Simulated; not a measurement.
**Run report: Ni$_{4}$Si$_{8}$F, single-point calculation**

Ni$_{4}$Si$_{8}$F (slab, 13 atoms in the cell), computed with DFT, PBE, plane waves, PAW, no spin polarisation.

The structure derives from an entry of the Crystallography Open Database. Figures and captions count atoms from 1; the log counts them from 0 in places.

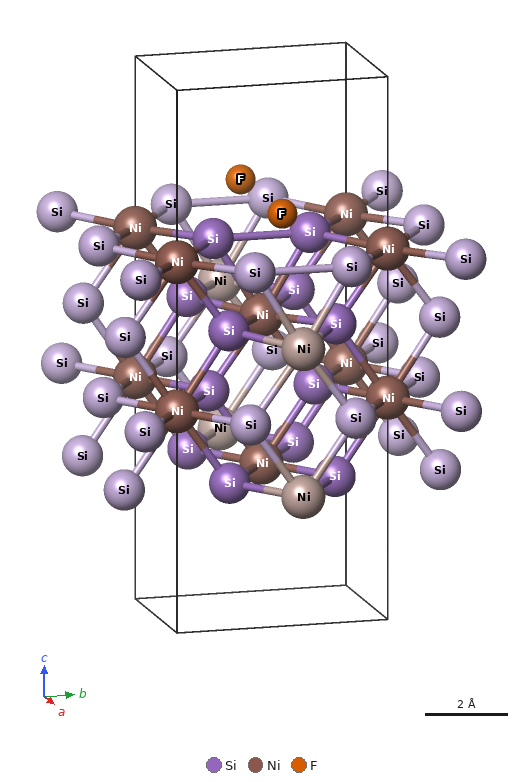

Figure 1. The input geometry (ball-and-stick view of the cell of the calculation, with the vacuum cut short, seen slightly off an axis; neighbours outside the cell are drawn fainter). An atom can appear more than once, as a periodic image.

The input:
```yaml
crystal:
  lattice:
    - [3.8123023665, 0.0, 0.0]
    - [0.0, 5.3914097106, 0.0]
    - [0.0, 0.0, 24.7184535498]
  atoms:
    - { symbol: Si, position: [0.0, 0.75, 0.3438726449] }
    - { symbol: Si, position: [0.0, 0.25, 0.3438726449] }
    - { symbol: Ni, position: [0.5, 0.5, 0.3438726449] }
    - { symbol: Si, position: [0.5, 0.25, 0.4209871448] }
    - { symbol: Si, position: [0.5, 0.75, 0.4209871448] }
    - { symbol: Ni, position: [0.0, 0.0, 0.4209871448] }
    - { symbol: Si, position: [0.0, 0.7539381077, 0.5000057729] }
    - { symbol: Si, position: [0.0, 0.2460618923, 0.5000057729] }
    - { symbol: Ni, position: [0.5, 0.5, 0.4951061967] }
    - { symbol: Si, position: [0.5, 0.2707375963, 0.5764750102] }
    - { symbol: Si, position: [0.5, 0.7292624037, 0.5764750102] }
    - { symbol: Ni, position: [0.0, 0.0, 0.5735833259] }
    - { symbol: F, position: [0.0, 0.5, 0.6162923068] }
basis:
  ecutwfc: 420
kpoints:
  mp_grid: { grid: [8, 6, 1] }
hamiltonian:
  xc: pbe
scf:
  occupations: { method: gaussian, width: 0.1 }
output:
  forces: true
  eigenvalues: true
efield:
  axis: 3
  dipole_correction: true
  ramp_width: 0.04
```

Machine: 2 threads of Intel Xeon (Granite Rapids), 32 GiB of memory available, shared host.

Launched with:
```bash
dft run input.yaml --threads 2 --pin off --max-ram 5120MiB --backend cpu --events-out ev --progress --plain --runs-dir out
```

What the program printed:
```
Engine: dft, x86_64-unknown-linux-gnu
Pseudopotentials: kind: paw
Pseudopotential: Si, paw, valence charge 4, recommended cutoff 420 eV (normal), Si.paw
Pseudopotential: Ni, paw, valence charge 18, recommended cutoff 420 eV (normal), Ni.paw
Pseudopotential: F, paw, valence charge 7, recommended cutoff 420 eV (normal), F.paw
Functional definition: PBE
  parameter kappa = 0.804
  parameter beta = 0.06672455060314922
  exchange = pbe_x(kappa = kappa, mu = beta*pi^2/3)
  correlation = pbe_c(beta = beta)
Crystal: 13 atoms, lattice volume = 508.055 Å³
Basis set: ecut = 420 eV, 9873 PW (Γ), exchange–correlation on 54×80×360 points (8 copies of the dense FFT grid, shifted against one another)
Bands: 69, of which v1, the nominal top of the filled ones, is band 56 counted from 1 (55 counted from 0)
Symmetry: 4 space group operations
Space group: Pmm2 (ITA 25), of the structure as read, at distance tolerance 8.0e-5 Å
k-points: 20 of 48
Non-local potential: Si, projectors of the file, l = 0: 2, l = 1: 2, l = 2: 2
Non-local potential: Ni, projectors of the file, l = 0: 3, l = 1: 2, l = 2: 3, l = 3: 1
Non-local potential: F, projectors of the file, l = 0: 2, l = 1: 2, l = 2: 1
PAW form: soft (Blöchl's): semilocal exchange-correlation on the pseudo side does not see the compensation charge
PAW one-centre angular grid: Si, 110 points (default); XC on 64 Gauss nodes
PAW one-centre angular grid: Ni, 590 points (default); XC on 64 Gauss nodes
PAW one-centre angular grid: F, 110 points (default); XC on 64 Gauss nodes
Initial density: superposition of atomic densities (neutral atoms: chi_scale 0, normalization atom), corrected by the library's trained network
Initial wavefunctions: pseudopotential atomic-orbital guess
Functional: x = pbe(κ = 0.804, μ = 0.2195149727645171), c = pbe(β = 0.06672455060314922)
SCF iter   1: F=—  HF=-29254.090977 eV  |F-HF|=—  |Δ(HF+E_count)|=         —  Δρ=7.32e-3  dr2=8.17e-1  ethr=1.77e-3  p=-0.038 e·Å  D=-1.34e-2 V/Å  ΔV_dip=0.33 eV  dr2_dipole=2.48e-1  V_vac-E_F(+/−)=5.15/4.81 eV  ⟨swp⟩=11.7  Hψ=7609  notcnv=0  defer=13
efield: sawtooth ramp at fractional position 0.9601 (placed from the atoms, in the widest stretch of the axis that holds none; the zero of the levels goes with the place), width 0.0400; the density the first Hamiltonian is built on has a dipole p = -0.038 e·Å; the dipole correction subtracts the counter field D = -1.34e-2 V/Å, which shifts the + side's vacuum level by +0.33 eV against the − side's; the planar-averaged density in the ramp window peaks in size at 4.2e-6 e/Å³
preconditioner: auto → LDOS  [metal: Δε(μ)=0.020 eV  Ē_g=7.405 eV  σ=0.100 eV  W_gap=0.12  n_scr=84 (ndim 8)  ℏωp=14.6 eV  f_vac=0.607  D(μ)=5.44/eV (n_scr^D=20)  β→1.0]
SCF iter   2: F=—  HF=-29254.054200 eV  |F-HF|=—  |Δ(HF+E_count)|=   3.68e-2  Δρ=4.93e-3  dr2=7.98e-2  ethr=7.36e-4  p=-0.080 e·Å  D=-2.86e-2 V/Å  ΔV_dip=0.71 eV  dr2_dipole=1.17e-3  V_vac-E_F(+/−)=5.61/4.90 eV  ⟨swp⟩=2.0  Hψ=1725  notcnv=0  defer=135
SCF iter   3: F=—  HF=-29254.061701 eV  |F-HF|=—  |Δ(HF+E_count)|=   7.50e-3  Δρ=5.66e-3  dr2=1.15e-1  ethr=7.19e-5  p=-0.075 e·Å  D=-2.67e-2 V/Å  ΔV_dip=0.66 eV  dr2_dipole=3.18e-3  V_vac-E_F(+/−)=5.53/4.87 eV  ⟨swp⟩=2.5  Hψ=2525  notcnv=0  defer=135
SCF iter   4: F=—  HF=-29254.051901 eV  |F-HF|=—  |Δ(HF+E_count)|=   9.80e-3  Δρ=1.28e-3  dr2=6.63e-3  ethr=7.19e-5  p=-0.076 e·Å  D=-2.69e-2 V/Å  ΔV_dip=0.66 eV  dr2_dipole=4.84e-4  V_vac-E_F(+/−)=5.56/4.89 eV  ⟨swp⟩=2.0  Hψ=1962  notcnv=0  defer=135
SCF iter   5: F=—  HF=-29254.051784 eV  |F-HF|=—  |Δ(HF+E_count)|=   1.17e-4  Δρ=5.83e-4  dr2=1.21e-3  ethr=5.98e-6  p=-0.077 e·Å  D=-2.73e-2 V/Å  ΔV_dip=0.68 eV  dr2_dipole=2.94e-5  V_vac-E_F(+/−)=5.57/4.90 eV  ⟨swp⟩=2.5  Hψ=2215  notcnv=0  defer=128
SCF iter   6: F=—  HF=-29254.051837 eV  |F-HF|=—  |Δ(HF+E_count)|=   5.25e-5  Δρ=1.69e-4  dr2=1.38e-4  ethr=1.09e-6  p=-0.077 e·Å  D=-2.74e-2 V/Å  ΔV_dip=0.68 eV  dr2_dipole=6.11e-6  V_vac-E_F(+/−)=5.57/4.89 eV  ⟨swp⟩=2.0  Hψ=1804  notcnv=0  defer=125
SCF iter   7: F=—  HF=-29254.051944 eV  |F-HF|=—  |Δ(HF+E_count)|=   1.08e-4  Δρ=8.44e-5  dr2=3.55e-5  ethr=1.24e-7  p=-0.077 e·Å  D=-2.74e-2 V/Å  ΔV_dip=0.68 eV  dr2_dipole=1.03e-6  V_vac-E_F(+/−)=5.57/4.89 eV  ⟨swp⟩=2.0  Hψ=1946  notcnv=0  defer=125
SCF iter   8: F=—  HF=-29254.051750 eV  |F-HF|=—  |Δ(HF+E_count)|=   1.95e-4  Δρ=4.13e-5  dr2=7.57e-6  ethr=3.20e-8  p=-0.077 e·Å  D=-2.74e-2 V/Å  ΔV_dip=0.68 eV  dr2_dipole=2.41e-7  V_vac-E_F(+/−)=5.57/4.89 eV  ⟨swp⟩=2.5  Hψ=2131  notcnv=0  defer=98
SCF iter   9: F=—  HF=-29254.051759 eV  |F-HF|=—  |Δ(HF+E_count)|=   9.49e-6  Δρ=2.01e-5  dr2=1.50e-6  ethr=6.82e-9  p=-0.077 e·Å  D=-2.74e-2 V/Å  ΔV_dip=0.68 eV  dr2_dipole=2.21e-10  V_vac-E_F(+/−)=5.57/4.89 eV  ⟨swp⟩=2.0  Hψ=1817  notcnv=0  defer=98
SCF iter  10: F=—  HF=-29254.051762 eV  |F-HF|=—  |Δ(HF+E_count)|=   3.34e-6  Δρ=1.26e-5  dr2=6.28e-7  ethr=1.35e-9  p=-0.077 e·Å  D=-2.75e-2 V/Å  ΔV_dip=0.68 eV  dr2_dipole=8.61e-9  V_vac-E_F(+/−)=5.57/4.89 eV  ⟨swp⟩=2.8  Hψ=2238  notcnv=0  defer=98
SCF iter  11: F=-29254.051764 eV  HF=-29254.051763 eV  |F-HF|=3.63e-7  |Δ(HF+E_count)|=   7.85e-7  Δρ=4.90e-6  dr2=8.32e-8  ethr=9.01e-11  p=-0.077 e·Å  D=-2.75e-2 V/Å  ΔV_dip=0.68 eV  dr2_dipole=3.88e-10  V_vac-E_F(+/−)=5.57/4.89 eV  ⟨swp⟩=17.3  Hψ=8166  notcnv=0
SCF 1 converged in 11 iterations: F = -29254.051764 eV  dr2 = 8.32e-8
  greatest PAW one-centre occupation: 1.001 electrons in one spin orbital (limit 2), on the Ni atom at site 11 (counted from 0), in its partial waves of l = 1
```

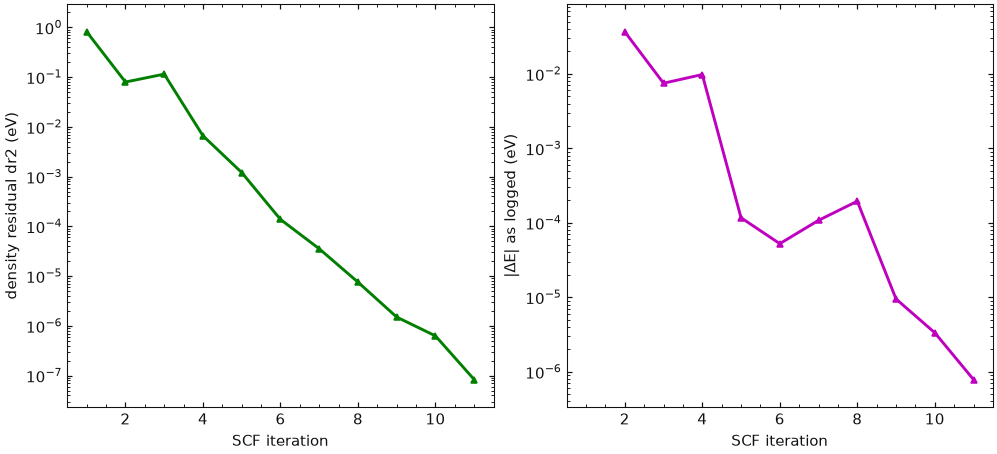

Figure 2. Convergence of the self-consistent field: density residual dr2 and size of the energy change against the SCF iteration. The residual falls almost steadily, with no more than small rises.

```
SCF converged after 11 iterations
Free energy (F): -29254.051764 eV
Harris-Foulkes:  -29254.051763 eV  (|F-HF|=3.63e-7)
Internal energy: -29254.024007 eV  (E = F + TS)
E sigma→0 (E₀):  -29254.037885 eV
Entropy (-TS):   -0.027757 eV (-2.135 meV/atom)
Fermi energy:    0.536903 eV
Dipole field:    D = -0.027471 V/Å  (p = -0.077129 e·Å, saw-weighted, corrected)
Work function:   Φ+ = 5.5707 eV   Φ− = 4.8916 eV
Levels:          The Fermi level and band energies are counted from a zero that moves with the ramp; work functions are not
--- Per-component energies (eV) ---
  E_band       = -2681.390632
  E_kinetic    = 1673.218169
  E_local      = -123235.372817  (includes V_loc(G=0)·N_el)
  E_nonlocal   = 2802.874511
  E_hartree    = 59588.139918
  E_xc         = -867.651466
  E_vxc        = -923.355780  (∫ρ·V_xc dr)
  E_paw        = -10812.532577  (= ΣΔE_a)
  E_vpaw       = -2174.204986  (= ΣTr[D̂ρ^β])
  E_aug_tail   = 0.004177  (compensation charges beyond the density's cutoff)
  E_efield     = 0.001059  (sawtooth field / dipole correction)
  E_vefield    = -0.840215  (∫n·V_field dr)
  E_ewald      = 41597.295020
  E_smearing   = -0.027757  (= −TS)
  E_closure    = -0.000000  (closes the sum)
  Σ components = -29254.051764   (vs F -29254.051764, Δ=0.00e0)
--- Forces (eV/Å), atoms counted from 1 ---
  atom   1  Si     0.00000000     0.49375850    -0.24547795
  atom   2  Si     0.00000000    -0.49375850    -0.24547795
  atom   3  Ni     0.00000000     0.00000000     0.24612682
  atom   4  Si     0.00000000    -0.03199573    -0.63708925
  atom   5  Si     0.00000000     0.03199573    -0.63708925
  atom   6  Ni     0.00000000     0.00000000     0.88693366
  atom   7  Si     0.00000000    -0.00759928    -0.01559893
  atom   8  Si     0.00000000     0.00759928    -0.01559893
  atom   9  Ni     0.00000000    -0.00000000    -0.00364265
  atom  10  Si     0.00000000     0.00643212     0.10773896
  atom  11  Si     0.00000000    -0.00643212     0.10773896
  atom  12  Ni     0.00000000     0.00000000     0.25129182
  atom  13  F      0.00000000     0.00000000     0.20015109
  max |Σ_I F_I| component: 6.41e-6 eV/Å
--- Band table (eV; the first three rows and the last of 20) ---
  k-point 0: bands = ["-103.7568", "-103.6829", "-103.1006", "-102.9511", "-64.1625", "-64.1606", "-64.1407", "-64.1006", "-64.0989", "-64.0403", "-63.6280", "-63.5464", "-63.4397", "-63.3785", "-63.3330", "-63.2614", "-21.7857", "-12.3683", "-10.8222", "-8.6281", "-8.4344", "-7.2539", "-6.7745", "-6.6119", "-5.6215", "-5.3137", "-4.2247", "-4.2132", "-4.1124", "-4.0073", "-3.9990", "-3.2941", "-3.2826", "-3.2445", "-3.0646", "-2.8906", "-2.6067", "-2.6060", "-2.6009", "-2.4502", "-2.4320", "-2.4056", "-2.3814", "-1.9029", "-1.7366", "-1.6776", "-1.6093", "-1.5283", "-1.4214", "-1.3478", "-1.1457", "-1.0487", "-0.3868", "0.1870", "1.1583", "1.3921", "1.5341", "2.4017", "2.7320", "2.8804", "3.0200", "3.3233", "3.7251", "3.7671", "3.9545", "4.3002", "4.9490", "5.0896", "5.2747"]
  k-point 1: bands = ["-103.7568", "-103.6829", "-103.1006", "-102.9511", "-64.1625", "-64.1606", "-64.1407", "-64.1006", "-64.0989", "-64.0403", "-63.6280", "-63.5464", "-63.4397", "-63.3785", "-63.3330", "-63.2614", "-21.7853", "-12.2330", "-10.6977", "-9.1925", "-8.5342", "-7.8293", "-6.6456", "-6.0523", "-5.7384", "-4.7205", "-4.5402", "-4.2502", "-4.0108", "-4.0038", "-3.8053", "-3.5744", "-3.1985", "-3.1259", "-3.0160", "-2.8259", "-2.6590", "-2.6464", "-2.6193", "-2.4294", "-2.3305", "-2.3014", "-2.1995", "-1.9947", "-1.7414", "-1.7393", "-1.6695", "-1.3720", "-1.3197", "-1.2647", "-1.0144", "-0.5244", "-0.3570", "-0.1262", "1.3387", "1.4225", "1.6815", "1.8417", "2.0738", "2.3141", "2.6105", "3.5373", "3.8942", "3.9779", "4.3175", "4.4269", "4.6364", "4.9843", "5.2367"]
  k-point 2: bands = ["-103.7568", "-103.6829", "-103.1006", "-102.9511", "-64.1625", "-64.1606", "-64.1407", "-64.1006", "-64.0989", "-64.0403", "-63.6280", "-63.5464", "-63.4397", "-63.3785", "-63.3330", "-63.2614", "-21.7843", "-11.8298", "-10.3732", "-10.2110", "-8.9040", "-8.0706", "-6.8334", "-6.3090", "-5.1936", "-4.4115", "-4.2965", "-4.0046", "-3.9914", "-3.8101", "-3.7819", "-3.6614", "-3.2089", "-3.0433", "-2.9158", "-2.7472", "-2.7101", "-2.6125", "-2.4618", "-2.3761", "-2.2500", "-2.1829", "-2.1447", "-1.8871", "-1.8633", "-1.7255", "-1.6240", "-1.1242", "-0.9074", "-0.8341", "-0.5945", "-0.5331", "-0.2468", "0.4288", "0.6429", "0.8822", "0.8914", "1.3912", "1.5946", "2.5950", "2.6874", "3.4574", "3.4655", "3.7256", "4.1570", "4.2351", "4.2634", "4.7190", "5.0619"]
  k-point 19: bands = ["-103.7568", "-103.6829", "-103.1007", "-102.9511", "-64.1625", "-64.1605", "-64.1412", "-64.1011", "-64.0988", "-64.0403", "-63.6285", "-63.5463", "-63.4402", "-63.3785", "-63.3329", "-63.2614", "-21.7398", "-9.3323", "-9.1791", "-8.6684", "-8.6239", "-8.3708", "-7.7565", "-7.7002", "-7.2995", "-5.2359", "-5.0390", "-4.9675", "-4.7625", "-3.8615", "-3.6894", "-3.4788", "-3.3049", "-3.2013", "-3.1704", "-2.9810", "-2.7467", "-2.7334", "-2.5000", "-2.4346", "-2.4141", "-2.2647", "-2.2393", "-2.1199", "-2.0618", "-2.0227", "-1.9361", "-1.7490", "-1.4725", "-1.4317", "-1.0934", "-0.9137", "-0.4876", "-0.1557", "0.0390", "0.5904", "1.7962", "2.1339", "2.2911", "2.3072", "3.1265", "3.1296", "3.1434", "3.2394", "3.4153", "3.4297", "3.7000", "4.1181", "6.1637"]
```

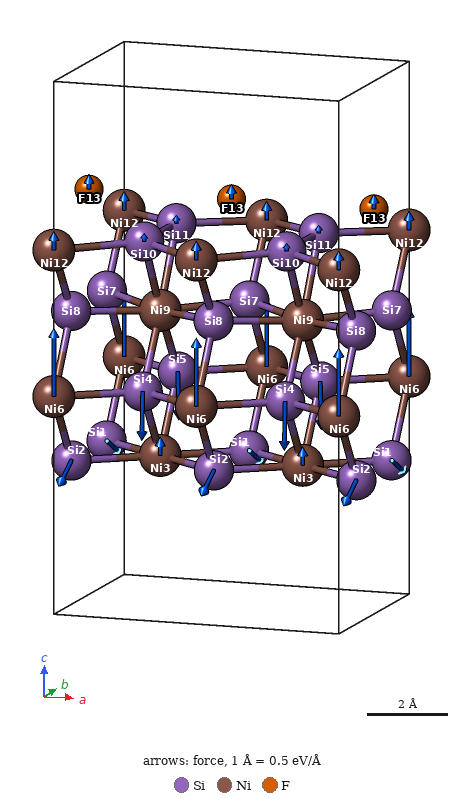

Figure 3. Forces on the atoms as blue arrows (ball-and-stick view of the 2 × 1 repeat of the cell, with the vacuum cut short, seen slightly off an axis; atoms are numbered from 1 in the order of the input); the smallest are left out. The largest act on Ni6 (0.89 eV/Å); Si4, Si5 (0.64 eV/Å); Si1, Si2 (0.55 eV/Å). The geometry is not a stationary point of this energy.

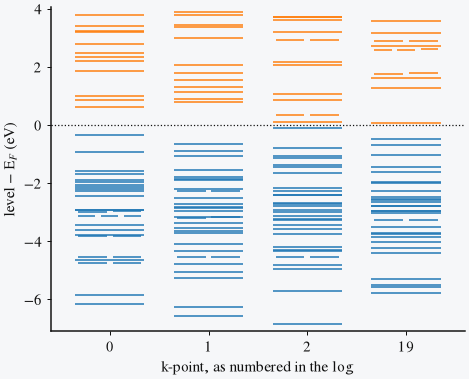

Figure 4. Kohn–Sham levels near the Fermi level (dotted) at the few k-points that the log prints; levels within 0.02 eV of each other stand side by side. The system is metallic on the full mesh.

Summary:

```tsv
quantity	value
outcome	converged
electrons treated	111
free energy	−29254.0518 eV
Fermi energy	0.537 eV
gap on the k-point mesh	none (metallic)
largest force (length of the vector)	0.887 eV/Å
wall time	20 s (CPU time 39 s)
peak memory	1.1 GiB
```

Notes:

Settings chosen away from the usual ones: hamiltonian.xc set to pbe (from pbesol). The run has no spin polarisation, so a magnetic state may lie lower.
